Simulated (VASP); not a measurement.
# The defect Pt_Cd in Na2CdCl4 (Pbam), part 3 of 5

How easily does the defect Pt_Cd form in Na2CdCl4 (Pbam)? The host is relaxed first, then a supercell is run with and without the defect. The start is a computed cell from the Materials Project.

VASP 6.6.1, plane waves and PAW; the level of theory is named at each step.

So far. Step 2 (The host at zero pressure): The run ended after 7 ionic steps, 0.025 eV below its first step, once forces and stress met EDIFFG = -0.03. Step 4 (The perfect supercell): The perfect cell has a gap of 3.67 eV on this mesh, with its valence-band top at -0.021 eV, and only the neutral defect is run.

## 5. Reference Cd

This step: PBEsol; plane waves and PAW (Cd) (VASP 6.6.1).

System of this step: Cd. The structure is hexagonal, space group P6_3/mmc (No. 194). The conventional cell has a = 2.980 Å, b = 2.980 Å, c = 5.620 Å, α = 90.00°, β = 90.00°, γ = 120.00°. Cd has 12 Cd at 2.98 to 3.29 Å nearest.

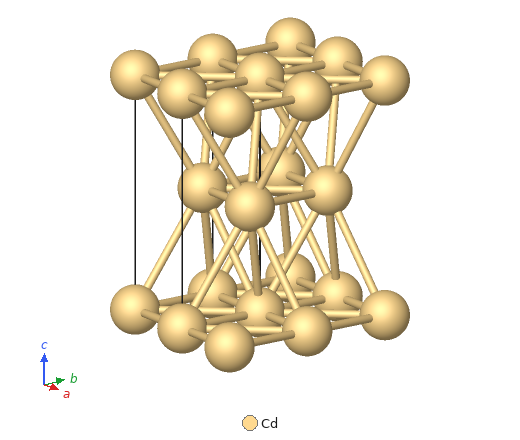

The cell of this step (cadmium orange). 2×2×1 cells are drawn. Some periodic images of atoms are drawn too.

The reference for Cd is its crystal, relaxed at the cutoff of the large cell.

INCAR

```
SYSTEM = Cd
PREC = Normal
ENCUT = 300
EDIFF = 1E-05
NELM = 120
ISMEAR = 1
SIGMA = 0.1
LREAL = Auto
ALGO = Fast
GGA = PS
NBANDS = 18
LORBIT = 11
LWAVE = .FALSE.
LCHARG = .FALSE.
KPAR = 4
IBRION = 2
NSW = 25
ISIF = 3
EDIFFG = -0.02
POTIM = 0.4
```

POSCAR

```
Cd
1.0
    2.9800000000      0.0000000000      0.0000000000
   -1.4900000000      2.5807557033      0.0000000000
    0.0000000000      0.0000000000      5.6202800000
Cd
2
Direct
    0.0000000000      0.0000000000      0.0000000000
    0.3333333333      0.6666666667      0.5000000000
```

KPOINTS

```
Automatic mesh
0
Gamma
10 10 5
0 0 0
```

PAW data sets: Cd (PBE family, release 64).

The run is started by

```console
mpirun -np 4 vasp_std
```

Log:

```text
[banner, memory and clock lines left out]
running    4 mpi-ranks, on    1 nodes
 distrk:  each k-point on    1 cores,    4 groups
 distr:  one band on    1 cores,    1 groups

 POSCAR found type information on POSCAR Cd
 POSCAR found :  1 types and       2 ions
|                                                                             |
|               ----> ADVICE to this user running VASP <----                  |
|                                                                             |
|     You have a (more or less) 'small supercell' and for smaller cells       |
|     it is recommended to use the reciprocal-space projection scheme!        |
|     The real-space optimization is not efficient for small cells and it     |
|     is also less accurate ...                                               |
|     Therefore, set LREAL=.FALSE. in the INCAR file.                         |
|                                                                             |

 [... a notice as in an earlier step ...]

 LDA part: xc-table for (Slater+PW92), standard interpolation
 POSCAR, INCAR and KPOINTS ok, starting setup
 FFT: planning ... GRIDC
 FFT: planning ... GRID_SOFT
 FFT: planning ... GRID
 WAVECAR not read
 entering main loop
       N       E                     dE             d eps       ncg     rms          rms(c)
DAV:   1     0.119238481057E+03    0.11924E+03   -0.10076E+04  1584   0.872E+02
DAV:   2    -0.250216991267E+00   -0.11949E+03   -0.11676E+03  1584   0.275E+02
DAV:   3    -0.258628547783E+01   -0.23361E+01   -0.23324E+01  1756   0.439E+01
DAV:   4    -0.258921437650E+01   -0.29289E-02   -0.29288E-02  1676   0.137E+00
DAV:   5    -0.258922262956E+01   -0.82531E-05   -0.82531E-05  1660   0.742E-02    0.459E+00
RMM:   6    -0.243361192930E+01    0.15561E+00   -0.35281E-01  1512   0.543E+00    0.372E+00
RMM:   7    -0.241849895907E+01    0.15113E-01   -0.28578E-02  1512   0.118E+00    0.192E+00
RMM:   8    -0.241596850137E+01    0.25305E-02   -0.29398E-03  1512   0.713E-01    0.941E-02
RMM:   9    -0.241598637633E+01   -0.17875E-04   -0.14138E-04  1511   0.108E-01    0.273E-02
RMM:  10    -0.241599998231E+01   -0.13606E-04   -0.44440E-05  1508   0.835E-02    0.237E-02
RMM:  11    -0.241599778412E+01    0.21982E-05   -0.84151E-06   871   0.263E-02
   1 F= -.24159978E+01 E0= -.24159733E+01  d E =-.241600E+01
 curvature:   0.00 expect dE= 0.000E+00 dE for cont linesearch  0.000E+00
 trial: gam= 0.00000 g(F)=  0.434E-46 g(S)=  0.811E-02 ort = 0.000E+00 (trialstep = 0.100E+01)
 search vector abs. value=  0.811E-02
 bond charge predicted
       N       E                     dE             d eps       ncg     rms          rms(c)
DAV:   1    -0.255757439100E+01   -0.14157E+00   -0.25202E+00  1574   0.185E+01    0.254E+00
RMM:   2    -0.243095580557E+01    0.12662E+00   -0.30983E-01  1512   0.559E+00    0.763E-01
RMM:   3    -0.242298590984E+01    0.79699E-02   -0.13331E-02  1512   0.891E-01    0.600E-01
RMM:   4    -0.242106034226E+01    0.19256E-02   -0.16965E-03  1512   0.292E-01    0.475E-02
RMM:   5    -0.242106423658E+01   -0.38943E-05   -0.64421E-05  1132   0.556E-02
   2 F= -.24210642E+01 E0= -.24212311E+01  d E =-.506645E-02
[...]
3 F= -.24212627E+01 E0= -.24214702E+01  d E =-.526496E-02
[...]
4 F= -.24212985E+01 E0= -.24215057E+01  d E =-.530072E-02
[...]
5 F= -.24212955E+01 E0= -.24214994E+01  d E =-.529774E-02
[...]
6 F= -.24213006E+01 E0= -.24215064E+01  d E =-.530282E-02
[...]
7 F= -.24217695E+01 E0= -.24218981E+01  d E =-.468942E-03
 trial-energy change:   -0.000469  1 .order   -0.000568   -0.000790   -0.000346
 step:   1.8695(harm=  1.8695)  dis= 0.00000  next Energy=    -2.422003 (dE=-0.703E-03)
 bond charge predicted
       N       E                     dE             d eps       ncg     rms          rms(c)
DAV:   1    -0.242406312672E+01   -0.22956E-02   -0.96823E-02  1552   0.256E+00    0.226E-01
RMM:   2    -0.242257692423E+01    0.14862E-02   -0.65761E-04  1512   0.227E-01    0.128E-01
RMM:   3    -0.242185845352E+01    0.71847E-03   -0.77042E-04  1512   0.201E-01    0.387E-02
RMM:   4    -0.242186002464E+01   -0.15711E-05   -0.18689E-05  1023   0.412E-02
   8 F= -.24218600E+01 E0= -.24218944E+01  d E =-.559417E-03
 curvature:  -1.00 expect dE=-0.161E-04 dE for cont linesearch -0.325E-06
 trial: gam= 0.07452 g(F)=  0.235E-46 g(S)=  0.162E-04 ort =-0.162E-04 (trialstep = 0.122E+01)
 search vector abs. value=  0.182E-04
 reached required accuracy - stopping structural energy minimisation
```

It took 27 s on 4 MPI ranks of AMD EPYC 7R43, shared host; peak memory 0.36 GiB; 1.7 min of CPU time.

OUTCAR, selected parts (step 5):

```text
  LATTYP: Found a hexagonal cell.
 ALAT       =     2.9800000000
 C/A-ratio  =     1.8860000000

 Subroutine GETGRP returns: Found 24 space group operations
 (whereof 12 operations were pure point group operations)

The static configuration has the point symmetry D_3h.
 The point group associated with its full space group is D_6h.

 Found     42 irreducible k-points:

   k-points           NKPTS =     42   k-points in BZ     NKDIM =     42   number of bands    NBANDS=     18

   dimension x,y,z NGX =    14 NGY =   14 NGZ =   24
   dimension x,y,z NGXF=    28 NGYF=   28 NGZF=   48

   ENCUT  =  300.0 eV  22.05 Ry    4.70 a.u.   4.21  4.21  7.94*2*pi/ulx,y,z

   NELECT =      24.0000    total number of electrons

 E-fermi :   2.8487

 k-point     1 :       0.0000    0.0000    0.0000
  band No.  band energies     occupation
    ...
      9      -5.7279      2.00000
     10      -5.4388      2.00000
     11      -5.4388      2.00000
     12      -0.1604      2.00000
     13       0.1170      2.00000
     14      14.0621      0.00000
     15      17.3844      0.00000
     16      17.8128      0.00000
     17      17.8128      0.00000
     18      18.4766      0.00000

 k-point     2 :       0.1000    0.0000    0.0000
  band No.  band energies     occupation
    ...
      9      -5.7621      2.00000
     10      -5.5733      2.00000
     11      -5.4358      2.00000
     12       0.2415      2.00000
     13       0.2592      2.00000
     14      14.3922      0.00000
     15      14.5728      0.00000
     16      16.2109      0.00000
     17      17.0196      0.00000
     18      18.3352      0.00000

  Total       -0.0177923     -0.0177923     -0.0143058      0.0000000      0.0000000      0.0000000
  in kB       -0.6764130     -0.6764130     -0.5438667      0.0000000      0.0000000      0.0000000
  external PRESSURE =      -0.6322309 kB  Pullay stress =       0.0000000 kB

  energy-cutoff  :      300.00
  volume of cell :       42.14
      direct lattice vectors                 reciprocal lattice vectors
     2.970241383  0.000000000  0.000000000     0.336672974  0.194378232 -0.000000000
    -1.485120692  2.572304493 -0.000000000     0.000000000  0.388756464  0.000000000
     0.000000000 -0.000000000  5.515915073     0.000000000  0.000000000  0.181293582

 POSITION                                       TOTAL-FORCE (eV/Angst)
 -----------------------------------------------------------------------------------
     -1.48512      2.57230     -0.00000         0.000000      0.000000      0.000000
     -0.00000      1.71487      2.75796        -0.000000     -0.000000      0.000000
 -----------------------------------------------------------------------------------
    total drift:                               -0.000002      0.000001     -0.000000

  FREE ENERGIE OF THE ION-ELECTRON SYSTEM (eV)
  ---------------------------------------------------
  free  energy   TOTEN  =        -2.4218600246 eV

  energy  without entropy=       -2.4219630792  energy(sigma->0) =       -2.42189438

 total charge
# of ion       s       p       d       tot
------------------------------------------
    1        0.526   0.322   9.454  10.302
    2        0.526   0.322   9.454  10.302
--------------------------------------------------
tot          1.053   0.643  18.908  20.604

[... 1 part as in an earlier step ...]

[... 7 further parts left out ...]
```

The k-mesh is coarse for a metal. The run keeps the 24 symmetry operations of its start, so it cannot find a distortion of lower symmetry.

Relaxation path:

```csv
step,energy less that of the first step (eV),largest force (eV/Å),pressure (GPa),volume (Å³)
1,0.0000,0.0000,-1.31,43.22
2,-0.0051,0.0000,-0.26,42.35
3,-0.0053,0.0000,0.23,42.02
4,-0.0053,0.0000,0.18,42.09
5,-0.0053,0.0000,0.10,42.14
6,-0.0053,0.0000,0.11,42.12
7,-0.0058,0.0000,0.02,42.13
8,-0.0059,0.0000,-0.06,42.14
```

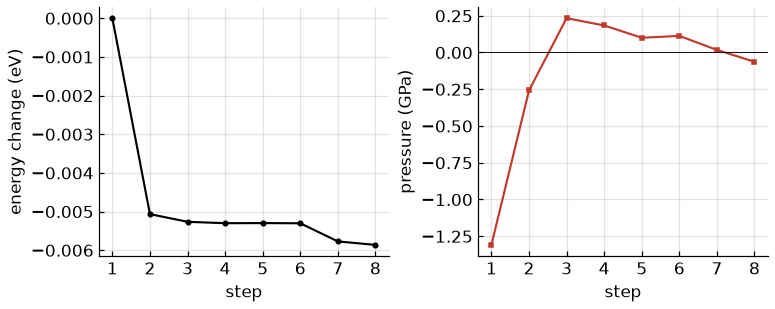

Energy and pressure along the relaxation.

```csv
"conventional cell, symmetrised",before,after,change
a (Å),2.980,2.970,-0.3 %
b (Å),2.980,2.970,-0.3 %
c (Å),5.620,5.516,-1.9 %
volume (Å³/atom),21.61,21.07,-2.5 %
```

Final coordinates:

```cif
data_structure
_symmetry_space_group_name_H-M 'P 1'
_symmetry_Int_Tables_number 1
_cell_length_a 2.9702
_cell_length_b 2.9702
_cell_length_c 5.5159
_cell_angle_alpha 90.000
_cell_angle_beta 90.000
_cell_angle_gamma 120.000
_cell_volume 42.14
loop_
_atom_site_label
_atom_site_type_symbol
_atom_site_fract_x
_atom_site_fract_y
_atom_site_fract_z
_atom_site_occupancy
Cd1 Cd 0.00000 0.00000 0.00000 1
Cd2 Cd 0.33333 0.66667 0.50000 1
```

Numbers from this step:

```yaml
electronic_steps: 42
electrons: 24
free_energy_toten: -2.422 eV
fermi_energy: 2.849 eV
metallic: yes
```

The run ended after 8 ionic steps, 0.006 eV below its first step, once forces and stress met EDIFFG = -0.02.

Energy at zero smearing: -2.42189 eV.

## 6. Reference Pt

This step: PBEsol; plane waves and PAW (Pt) (VASP 6.6.1).

System of this step: Pt. Symmetry: Fm-3m, No. 225, cubic system. The conventional cell has a = 3.920 Å, b = 3.920 Å, c = 3.920 Å, α = 90.00°, β = 90.00°, γ = 90.00°. Nearest to Pt lie 12 Pt at 2.77 Å.

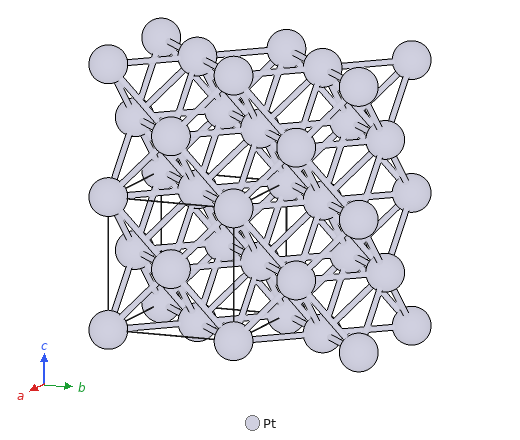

The cell of this step (platinum light grey). 1×2×2 conventional cells are drawn. Some periodic images of atoms are drawn too.

The reference for Pt is its crystal, relaxed at the cutoff of the large cell.

INCAR: that of step 5 with these lines changed.

```diff
@@ -1,2 +1,2 @@
-SYSTEM = Cd
+SYSTEM = Pt
 PREC = Normal
@@ -10,3 +10,3 @@
 GGA = PS
-NBANDS = 18
+NBANDS = 11
 LORBIT = 11
```

POSCAR

```
Pt
1.0
    0.0000000000      1.9600000000      1.9600000000
    1.9600000000      0.0000000000      1.9600000000
    1.9600000000      1.9600000000      0.0000000000
Pt
1
Direct
    0.0000000000      0.0000000000      0.0000000000
```

KPOINTS

```
Automatic mesh
0
Gamma
12 12 12
0 0 0
```

Potentials, in the order of the species: Pt (PBE family, release 64).

The run is started by

```console
mpirun -np 4 vasp_std
```

Log:

```text
[banner, memory and clock lines left out]
running    4 mpi-ranks, on    1 nodes
 distrk:  each k-point on    1 cores,    4 groups
 distr:  one band on    1 cores,    1 groups

 POSCAR found type information on POSCAR Pt
 POSCAR found :  1 types and       1 ions
 [... a notice as in an earlier step ...]

 [... a notice as in an earlier step ...]

 LDA part: xc-table for (Slater+PW92), standard interpolation
 POSCAR, INCAR and KPOINTS ok, starting setup
 FFT: planning ... GRIDC
 FFT: planning ... GRID_SOFT
 FFT: planning ... GRID
 WAVECAR not read
 entering main loop
       N       E                     dE             d eps       ncg     rms          rms(c)
DAV:   1     0.191979539815E+02    0.19198E+02   -0.37620E+03  1904   0.512E+02
DAV:   2    -0.713986434751E+01   -0.26338E+02   -0.25492E+02  1845   0.126E+02
DAV:   3    -0.741459908133E+01   -0.27473E+00   -0.27450E+00  1838   0.119E+01
DAV:   4    -0.741564001178E+01   -0.10409E-02   -0.10409E-02  1812   0.855E-01
DAV:   5    -0.741564819093E+01   -0.81791E-05   -0.81795E-05  1851   0.695E-02    0.134E+01
RMM:   6    -0.701881043471E+01    0.39684E+00   -0.39247E-01  1584   0.525E+00    0.685E+00
RMM:   7    -0.697564431002E+01    0.43166E-01   -0.76389E-02  1584   0.247E+00    0.256E+00
RMM:   8    -0.697235306375E+01    0.32912E-02   -0.13242E-02  1584   0.940E-01    0.875E-01
RMM:   9    -0.697128906308E+01    0.10640E-02   -0.18691E-03  1584   0.356E-01    0.450E-02
RMM:  10    -0.697130754726E+01   -0.18484E-04   -0.18022E-04  1543   0.912E-02    0.375E-02
RMM:  11    -0.697130473184E+01    0.28154E-05   -0.12555E-05  1232   0.265E-02
   1 F= -.69713047E+01 E0= -.69705486E+01  d E =-.697130E+01
 curvature:   0.00 expect dE= 0.000E+00 dE for cont linesearch  0.000E+00
 trial: gam= 0.00000 g(F)=  0.000E+00 g(S)=  0.173E-02 ort = 0.000E+00 (trialstep = 0.100E+01)
 search vector abs. value=  0.173E-02
 bond charge predicted
       N       E                     dE             d eps       ncg     rms          rms(c)
DAV:   1    -0.698850758964E+01   -0.17200E-01   -0.35825E-01  1656   0.550E+00    0.965E-01
RMM:   2    -0.697103256679E+01    0.17475E-01   -0.18460E-02  1584   0.110E+00    0.355E-01
RMM:   3    -0.697024042475E+01    0.79214E-03   -0.17088E-03  1584   0.364E-01    0.197E-01
RMM:   4    -0.697033934607E+01   -0.98921E-04   -0.28883E-04  1574   0.135E-01    0.252E-02
RMM:   5    -0.697033314051E+01    0.62056E-05   -0.37231E-05  1444   0.475E-02
   2 F= -.69703331E+01 E0= -.69695393E+01  d E =0.971591E-03
 trial-energy change:    0.000972  1 .order    0.000885   -0.001735    0.003504
 step:   0.3098(harm=  0.3311)  dis= 0.00000  next Energy=    -6.971571 (dE=-0.266E-03)
 bond charge predicted
       N       E                     dE             d eps       ncg     rms          rms(c)
DAV:   1    -0.697986305560E+01   -0.95237E-02   -0.16779E-01  1692   0.380E+00    0.637E-01
RMM:   2    -0.697199085629E+01    0.78722E-02   -0.83849E-03  1584   0.743E-01    0.261E-01
RMM:   3    -0.697152033227E+01    0.47052E-03   -0.91060E-04  1584   0.265E-01    0.137E-01
RMM:   4    -0.697153895783E+01   -0.18626E-04   -0.10108E-04  1571   0.801E-02    0.833E-03
RMM:   5    -0.697153990789E+01   -0.95006E-06   -0.13579E-05  1192   0.265E-02
   3 F= -.69715399E+01 E0= -.69707726E+01  d E =-.235176E-03
 curvature:  -0.17 expect dE=-0.142E-07 dE for cont linesearch -0.142E-07
 trial: gam=-0.00698 g(F)=  0.229E-67 g(S)=  0.857E-07 ort = 0.122E-04 (trialstep = 0.862E+00)
 search vector abs. value=  0.104E-09
 reached required accuracy - stopping structural energy minimisation
```

The job ended after 7.4 s (4 MPI ranks; peak memory 0.3 GiB).

OUTCAR, selected parts (step 6):

```text
   k-points           NKPTS =     72   k-points in BZ     NKDIM =     72   number of bands    NBANDS=     11

   ENCUT  =  300.0 eV  22.05 Ry    4.70 a.u.   3.91  3.91  3.91*2*pi/ulx,y,z

   NELECT =      10.0000    total number of electrons

 E-fermi :  11.2395

 k-point     1 :       0.0000    0.0000    0.0000
  band No.  band energies     occupation
    ...
      2       7.3811      2.00000
      3       7.3811      2.00000
      4       7.3811      2.00000
      5       9.5895      2.00000
      6       9.5895      2.00000
      7      25.8152      0.00000
      8      30.8045      0.00000
      9      30.8045      0.00000
     10      30.8046      0.00000
     11      36.1248      0.00000

  Total       -0.0008605     -0.0008605     -0.0008605      0.0000000     -0.0000000      0.0000000
  in kB       -0.0919536     -0.0919536     -0.0919536      0.0000000     -0.0000000      0.0000000
  external PRESSURE =      -0.0919536 kB  Pullay stress =       0.0000000 kB

 POSITION                                       TOTAL-FORCE (eV/Angst)
 -----------------------------------------------------------------------------------
      0.00000      0.00000      0.00000         0.000000      0.000000     -0.000000
 -----------------------------------------------------------------------------------
    total drift:                               -0.000000     -0.000000     -0.000000

  FREE ENERGIE OF THE ION-ELECTRON SYSTEM (eV)
  ---------------------------------------------------
  free  energy   TOTEN  =        -6.9715399079 eV

  energy  without entropy=       -6.9692379802  energy(sigma->0) =       -6.97077260

[... 1 part as in an earlier step ...]

[... 15 further parts left out ...]
```

The run keeps the 48 symmetry operations of its start, so it cannot find a distortion of lower symmetry.

Relaxation path:

```csv
step,energy less that of the first step (eV),largest force (eV/Å),pressure (GPa),volume (Å³)
1,0.0000,0.0000,-1.30,15.06
2,0.0010,0.0000,2.67,14.85
3,-0.0002,0.0000,-0.01,14.99
```

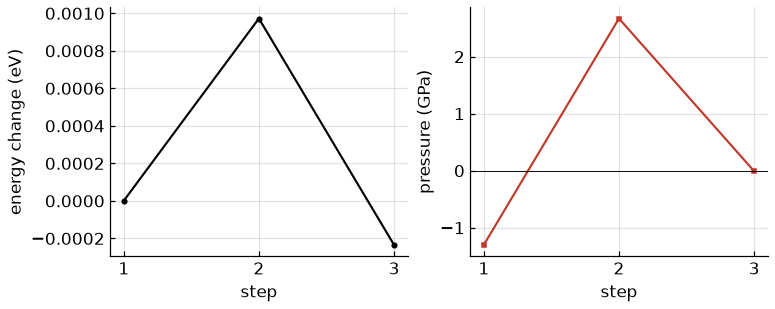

Energy and pressure along the relaxation.

```csv
"conventional cell, symmetrised",before,after,change
a (Å),3.920,3.914,-0.1 %
b (Å),3.920,3.914,-0.1 %
c (Å),3.920,3.914,-0.1 %
volume (Å³/atom),15.06,14.99,-0.4 %
```

Final coordinates:

```xyz
1
Lattice="0.0000 1.9571 1.9571 1.9571 0.0000 1.9571 1.9571 1.9571 0.0000" Properties=species:S:1:pos:R:3 pbc="T T T"
Pt    0.0000    0.0000    0.0000
```

This step gave:

- electronic steps: 21
- electrons: 10
- free energy (TOTEN): -6.972 eV
- energy at zero smearing: -6.971 eV
- Fermi energy: 11.24 eV

The run ended after 3 ionic steps, 0.000 eV below its first step, once forces and stress met EDIFFG = -0.02.

Energy at zero smearing: -6.97077 eV.

[end of part 3 of 5]

[Lines on the potential files, build, host, timing and source positions are cut from VASP's logs without a mark.]

[Logs are printed without paths, hosts, clocks, repeated set-up lines and the standing remarks that a program may print on its own settings, such as how far it seeks lower states.]

[Hosts, paths, dates, database ids (printed as entryN), source tags and the programs' standing remarks are cut or masked in the printed files.]

[Runs that stopped without an error message from VASP are left out.]

[In band tables of VASP the shares of atoms and orbitals are scaled to a sum of 1 inside the atoms' spheres.]
